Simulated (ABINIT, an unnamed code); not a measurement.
# Excitons of Li2HN (R3m): kernels and approximations, part 3 of 3

How far does the k mesh set the exciton binding of Li2HN (R3m)?

ABINIT 10.8.3.22 (patched build) and the unnamed code; PBEsol and many-body steps on it, plane waves. Known limits of the many-body steps: not at the basis limit; coarse k mesh; bindings not settled in the k mesh.

So far. Step 13 (Empty states on the mesh, 8×8×8 mesh, 22 bands): On this mesh the gap is 2.452 eV.

**14. Denser, shifted k mesh (8×8×8)**

This step: Bethe-Salpeter equation on PBEsol with a scissors shift, plane waves, norm-conserving pseudopotentials.

File run.abi:

```
acell 3*1.0 Angstrom
rprim 
  1.801550854310 1.040125870694 3.032341226900
  -1.801550854310 1.040125870694 3.032341226900
  0.000000000000 -2.080251741389 3.032341226900
ntypat 3
znucl 3 1 7
natom 4
typat 1 1 2 3
xred 
  0.282210000000 0.282210000000 0.282210000000
  0.747246000000 0.747246000000 0.747246000000
  0.088517000000 0.088517000000 0.088517000000
  0.975026000000 0.975026000000 0.975026000000
pp_dirpath "pseudos"
pseudos "Li.upf, H.upf, N.upf"
ecut 36
ngkpt 8 8 8
nshiftk 1
shiftk 0.11 0.21 0.31
kptopt 3
chksymbreak 0
istwfk *1
occopt 1
irdwfk 1
optdriver 99
bs_calctype 1
mbpt_sciss 1.472 eV
bs_loband 4
nband 8
bs_exchange_term 1
bs_coulomb_term 21
bs_coupling 0
bs_algorithm 2
bs_freq_mesh 0 10 0.1 eV
zcut 0.15 eV
ecuteps 3
ecutwfn 18
inclvkb 2
mdf_epsinf 3.7
irdden 1
bs_haydock_niter 300
bs_haydock_tol -0.02 0
indata_prefix "in"
outdata_prefix "out"
tmpdata_prefix "tmp"
```

The run is started by

```sh
$ abinit run.abi > log
```

Numbers of over 12 decimals in the logs are rounded to 6 here.

The log of the run:

```text
.Version 10.8.3.22 of ABINIT. v10.8.2 released Aug 2026.

 Symmetries : space group R3 m (#160); Bravais hR (rhombohedral)
[... echo of the input left out ...]
== DATASET  1 ==================================================================
-   mpi_nproc: 1, omp_nthreads: -1 (-1 if OMP is not activated)

--- !DatasetInfo
iteration_state: {dtset: 1, }
dimensions: {natom: 4, nkpt: 512, mband: 8, nsppol: 1, nspinor: 1, nspden: 1, mpw: 874, }
cutoff_energies: {ecut:  18.0, pawecutdg:  -1.0, }
[...]
0.1000   2.9257   0.0022   2.5248   0.0009   2.9428   0.0022
   0.2000   2.9279   0.0045   2.5257   0.0019   2.9450   0.0043
[...]
0.8000   2.9742   0.0194   2.5450   0.0079   2.9896   0.0185
   0.9000   2.9880   0.0224   2.5506   0.0089   3.0027   0.0212

== END DATASET(S) ==============================================================
================================================================================

 -outvars: echo values of variables after computation  --------
           etotal      0.0000000000E+00
            nband           8
             nkpt         512
          spgroup         160
 [... the other variables as echoed above ...]

 Calculation completed.
```

This step gave:

```yaml
direct_gap_of_the_transition_levels: 3.924 eV
transitions_in_the_window: 3072
coulomb_term_of_one_mesh_cell: 0.4259 eV
```

The ε₂ has structure finer than the step of the table below, so its rows give means over 0.5 eV, whole bins alone (the curve runs from 0 to 10 eV). Peaks (eV: height): BSE 3.70: 2.32, 5.20: 6.29, 7.50: 4.00, 8.40: 3.99; no electron-hole interaction 6.20: 3.64, 9.50: 3.94; Kohn-Sham, no shift 4.70: 3.63, 8.00: 3.92.

Mean over the three Cartesian directions of q; broadening 0.15 eV; transition window only. Limits: finite bands, cutoff and mesh; exciton not shown settled in the k mesh. Table of ε₂ by photon energy; means over each step:

| photon energy (eV) | BSE | no electron-hole interaction | Kohn-Sham, no shift |
| --- | --- | --- | --- |
| 0.5 | 0.0110 | 0.00487 | 0.0114 |
| 1.0 | 0.0239 | 0.0101 | 0.0253 |
| 1.5 | 0.0414 | 0.0164 | 0.0468 |
| 2.0 | 0.0705 | 0.0244 | 0.105 |
| 2.5 | 0.136 | 0.0361 | 0.366 |
| 3.0 | 0.459 | 0.0566 | 0.762 |
| 3.5 | 1.99 | 0.120 | 0.942 |
| 4.0 | 1.86 | 0.392 | 1.50 |
| 4.5 | 1.96 | 0.785 | 3.04 |
| 5.0 | 4.20 | 0.964 | 3.51 |
| 5.5 | 3.34 | 1.56 | 3.16 |
| 6.0 | 2.54 | 3.13 | 2.49 |
| 6.5 | 2.58 | 3.49 | 1.68 |
| 7.0 | 2.52 | 3.15 | 2.63 |
| 7.5 | 3.28 | 2.42 | 2.98 |
| 8.0 | 3.10 | 1.69 | 3.79 |
| 8.5 | 3.21 | 2.69 | 3.48 |
| 9.0 | 2.23 | 3.00 | 3.05 |
| 9.5 | 1.51 | 3.81 | 1.25 |

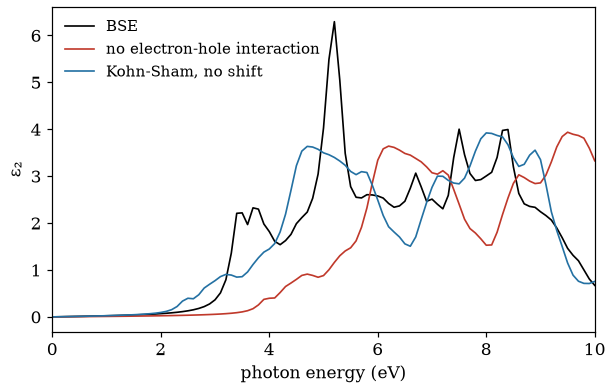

ε₂ against photon energy.

**15. Window without empty bands**

Changes to run.abi since step 14:

```diff
@@ -17,6 +17,6 @@
 ecut 36
-ngkpt 8 8 8
+ngkpt 4 4 4
 nshiftk 1
-shiftk 0.11 0.21 0.31
-kptopt 3
+shiftk 0 0 0
+kptopt 1
 chksymbreak 0
@@ -28,17 +28,14 @@
 mbpt_sciss 1.472 eV
-bs_loband 4
-nband 8
+bs_loband 5
+nband 6
 bs_exchange_term 1
-bs_coulomb_term 21
+bs_coulomb_term 11
 bs_coupling 0
-bs_algorithm 2
-bs_freq_mesh 0 10 0.1 eV
+bs_algorithm 1
+bs_freq_mesh 0 7 0.05 eV
 zcut 0.15 eV
-ecuteps 3
+ecuteps 3.6
 ecutwfn 18
 inclvkb 2
-mdf_epsinf 3.7
-irdden 1
-bs_haydock_niter 300
-bs_haydock_tol -0.02 0
+irdscr 1
 indata_prefix "in"
```

The run is started by

```sh
$ abinit run.abi > log
```

The log of the run:

```text
.Version 10.8.3.22 of ABINIT. v10.8.2 released Aug 2026.

 Symmetries : space group R3 m (#160); Bravais hR (rhombohedral)
================================================================================
 Values of the parameters that define the memory need of the present run
     intxc =       0    ionmov =       0      iscf =       7    lmnmax =       4
     lnmax =       4     mgfft =      30  mpssoang =       2    mqgrid =    3001
     natom =       4  nloc_mem =       1    nspden =       1   nspinor =       1
    nsppol =       1      nsym =       6    n1xccc =    2501    ntypat =       3
    occopt =       1   xclevel =       2
-    mband =           6        mffmem =           1         mkmem =          13
       mpw =         875          nfft =       27000          nkpt =          13
================================================================================
  Rough estimation (10% accuracy) of disk space for files :
================================================================================

--------------------------------------------------------------------------------
------------- Echo of variables that govern the present computation ------------
--------------------------------------------------------------------------------
 -outvars: echo values of preprocessed input variables --------
            acell      1.8897261259E+00  1.8897261259E+00  1.8897261259E+00 Bohr

     bs_algorithm           1
     bs_freq_mesh      0.00000000E+00  2.57245255E-01  1.83746611E-03 Hartree
        bs_loband           5
      chksymbreak           0
             ecut      1.80000000E+01 Hartree
          ecuteps      3.60000000E+00 Hartree
          ecutwfn      1.80000000E+01 Hartree
-          fftalg         112
           irdscr           1
[...]
pspatm: atomic psp has been read  and splines computed

- H Generated using ONCVPSP code by D. R. Hamann
-  1.00000   1.00000  180301                  znucl, zion, pspdat
12 -116133 1 -1 1180                          pspcod,pspxc,lmax,lloc,mmax
     nproj     2     1
  pspatm : epsatm=    0.35585368
         --- l  ekb(1:nproj) -->
[...]
1   -0.494138
 pspatm: atomic psp has been read  and splines computed

- N Generated using ONCVPSP code by D. R. Hamann
-  7.00000   5.00000  180301                  znucl, zion, pspdat
12 -116133 1 -1 1058                          pspcod,pspxc,lmax,lloc,mmax
     nproj     2     2
  pspatm : epsatm=    5.26508482
         --- l  ekb(1:nproj) -->
             0    7.464189    0.625868
             1   -4.309714   -1.012941
 pspatm: atomic psp has been read  and splines computed

   1.30061274E+02                                ecore*ucvol(ha*bohr**3)
--------------------------------------------------------------------------------

 ==== K-mesh for the wavefunctions ====
 Number of points in the irreducible wedge :    13
 Reduced coordinates and weights :

     1)     0.00000000E+00  0.00000000E+00  0.00000000E+00       0.01563
     2)     2.50000000E-01  0.00000000E+00  0.00000000E+00       0.09375
     3)     5.00000000E-01  0.00000000E+00  0.00000000E+00       0.04688
[...]
Together with  6 symmetry operations and time-reversal symmetry
 yields    64 points in the full Brillouin Zone.

 ==== Q-mesh for the screening function ====
 Number of points in the irreducible wedge :    13
 Reduced coordinates and weights :

[...]
12)    -2.50000000E-01  5.00000000E-01  2.50000000E-01       0.09375
    13)     5.00000000E-01  5.00000000E-01  5.00000000E-01       0.01563

 Together with  6 symmetry operations and time-reversal symmetry
 yields    64 points in the full Brillouin Zone.

--- !ERROR
message: |
    BSp%nbnds cannot be smaller than homo
    while BSp%nbnds = 6 and Dtset%nelect =    12.00

--- from the log ---
BSp%nbnds cannot be smaller than homo
    while BSp%nbnds = 6 and Dtset%nelect =    12.00
```

The run stopped with an error.

The program's words: BSp%nbnds cannot be smaller than homo while BSp%nbnds = 6 and Dtset%nelect =    12.00

The fault put into this input: window without empty bands.

**16. The runs together**

| run | mesh | transitions | broadening (eV) | direct gap (eV) | lowest state (eV) | binding (eV) | mesh cell's term (eV) | tallest peak (eV) | height |
| --- | --- | --- | --- | --- | --- | --- | --- | --- | --- |
| excitons | 4×4×4 | 384 | 0.15 | 3.880 | 3.000 | 0.880 | 0.865 | 4.30 | 4.93 |
| triplet (no exchange term) | 4×4×4 | 256 | 0.15 | 3.880 | 2.948 | 0.932 | 0.865 | - | - |
| beyond Tamm-Dancoff | 4×4×4 | 256 | 0.15 | 3.880 | 3.000 | 0.880 | 0.865 | 4.30 | 4.71 |
| RPA with local fields (no direct term) | 4×4×4 | 384 | 0.15 | 3.880 | - | - | - | 6.70 | 4.76 |
| model screening | 4×4×4 | 384 | 0.15 | 3.880 | - | - | 0.852 | 5.80 | 4.77 |
| denser, shifted k mesh (6×6×6) | 6×6×6 | 1296 | 0.15 | 3.957 | - | - | 0.568 | 5.20 | 5.85 |
| denser, shifted k mesh (8×8×8) | 8×8×8 | 3072 | 0.15 | 3.924 | - | - | 0.426 | 5.20 | 6.29 |

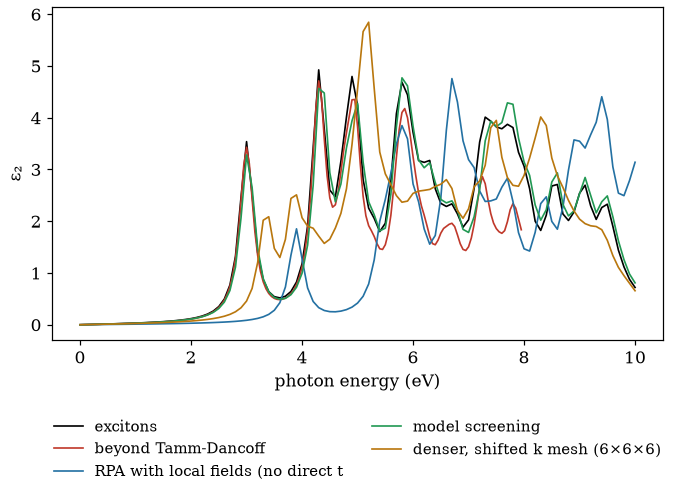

The spectra of the runs.

**17. Summary of results**

```
excitons                               : lowest state 3.000 eV (not settled in the k mesh)
triplet (no exchange term)             : lowest state 2.948 eV (not settled in the k mesh)
beyond Tamm-Dancoff                    : lowest state 3.000 eV (not settled in the k mesh)
RPA with local fields (no direct term) : tallest peak 6.7 eV
model screening                        : tallest peak 5.8 eV
denser, shifted k mesh (6×6×6)         : tallest peak 5.2 eV
denser, shifted k mesh (8×8×8)         : tallest peak 5.2 eV
```

On the 4×4×4 mesh the lowest exciton lies at 3.000 eV, 0.880 eV below the direct gap; one cell of the mesh carries a screened Coulomb term of 0.87 eV by a cubic estimate, rough for this lattice, so this binding is not shown settled. Triplet (no exchange term), against «excitons (4×4×4)»: the lowest state moves by −0.053 eV (keys changed: bs_loband, bs_exchange_term and bs_freq_mesh). Triplets are dark. Beyond Tamm-Dancoff, against «excitons (4×4×4)»: the lowest state stays within 0.01 eV (keys changed: bs_loband, bs_coupling and bs_freq_mesh). RPA with local fields (no direct term), against «excitons (4×4×4)»: the tallest peak goes from 4.30 eV to 6.70 eV (keys changed: bs_coulomb_term, bs_algorithm, bs_haydock_niter and bs_haydock_tol). Model screening, against «excitons (4×4×4)»: the tallest peak goes from 4.30 eV to 5.80 eV (keys changed: bs_coulomb_term, bs_algorithm, irdscr, mdf_epsinf, irdden, bs_haydock_niter and bs_haydock_tol). Denser, shifted k mesh (6×6×6), against «model screening (4×4×4)»: the tallest peak goes from 5.80 eV to 5.20 eV (keys changed: ngkpt, shiftk, kptopt and ecuteps). Denser, shifted k mesh (8×8×8), against «denser, shifted k mesh (6×6×6)»: the tallest peak stays (keys changed: ngkpt). For «beyond Tamm-Dancoff» the program prints the energy to 0.01 eV alone, so further digits and smaller shifts mean nothing. A rigid shift treats all transitions alike. In the G0W0 table the openings from the upper filled bands to the empty bands at the same k run from +1.47 to +1.83 eV (median +1.65), where the shift is +1.47 eV, so peaks stand off by such differences. Lines within a few meV of each other can be one level split by numerical noise, or distinct levels. Screening is static and electronic alone, and only transitions inside the band window count. The 4×4×4 mesh is coarse for this cell, which bears on the long-range parts of exchange and screening.

[Paths, hosts, dates, memory and timing lines, banners, echoed tables and standing remarks are left out of the program output.]

[Logs are printed without paths, hosts, clocks, repeated set-up lines and the standing remarks that a program may print on its own settings, such as how far it seeks lower states.]

[Runs of the session that timed out or met a known fault of the program may be left out.]

[Hosts, paths, dates, database ids (printed as entryN), source tags and the programs' standing remarks are cut or masked in the printed files.]

[G0W0 gaps are taken among the corrected bands and points alone; a level outside them can change the order at an edge.]

[Where the unnamed code stands beside ABINIT at settings called matched, ABINIT's density can come from a denser mesh and the files from another edition; pairs whose starting gaps differed by over 0.03 eV were left out, so agreement reads better than it is.]
